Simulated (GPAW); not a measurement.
# Refractive index and extinction of MgS

Niningerite (MgS), cubic, space group Fm3̄m (No. 225), with a = 5.227 Å. The run used PBE in GPAW, in the random-phase approximation with local fields, on a mesh of 16 × 16 × 16 k-points, with Lorentzian lines of 0.20 eV full width, widened afterwards by a Gaussian of 0.39 eV to dampen the ripples of the k-mesh. The curves follow from the dielectric function.

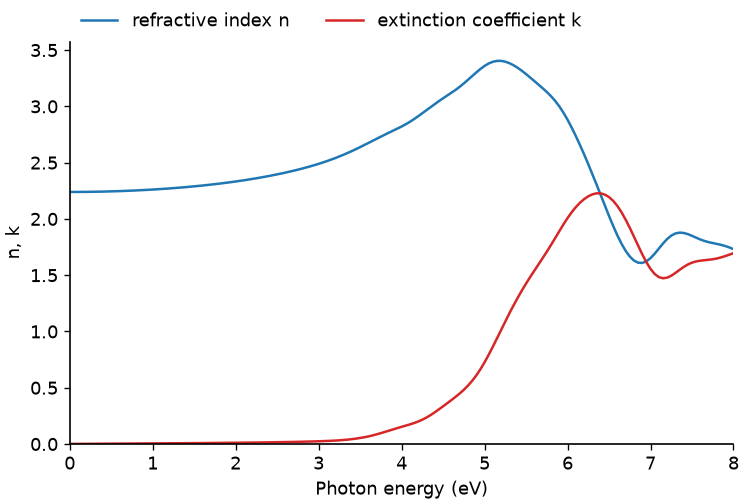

Far below the gap n is 2.24, and at 3 eV it has grown to 2.49. The smallest vertical gap on the mesh is 3.62 eV. n is largest at 5.2 eV, with 3.40. k, which sets how fast the wave dies away, is largest at 6.4 eV (2.23).

Small bumps, above all near the onset, can be left over from the k-mesh. Excitons, which would raise the index near the gap, are left out. The smallest gap of all, 2.76 eV on the mesh, is indirect; the weak absorption that sets in there needs phonons and is missing here. PBE as a rule gives too small a gap, and with it too large a refractive index.

Values given without a source come from calculations.

Wall times in the study that this comes from, which may hold more runs than are used here (GPAW, PBE, MgS, 2 atoms, cutoff 450 eV), all on 1 thread of AMD EPYC 9R45 (Zen 5), shared host:

| run | k-mesh | local-field cutoff | wall time |
| --- | --- | --- | --- |
| SCF | 7×7×7 | – | 2.4 s |
| states at fixed density | 16×16×16 | – | 19 s |
| dielectric function | 16×16×16 | 60 eV | 4.8 s |

Each time is that of one step. Some steps read the files of earlier runs, which need not all be listed here.
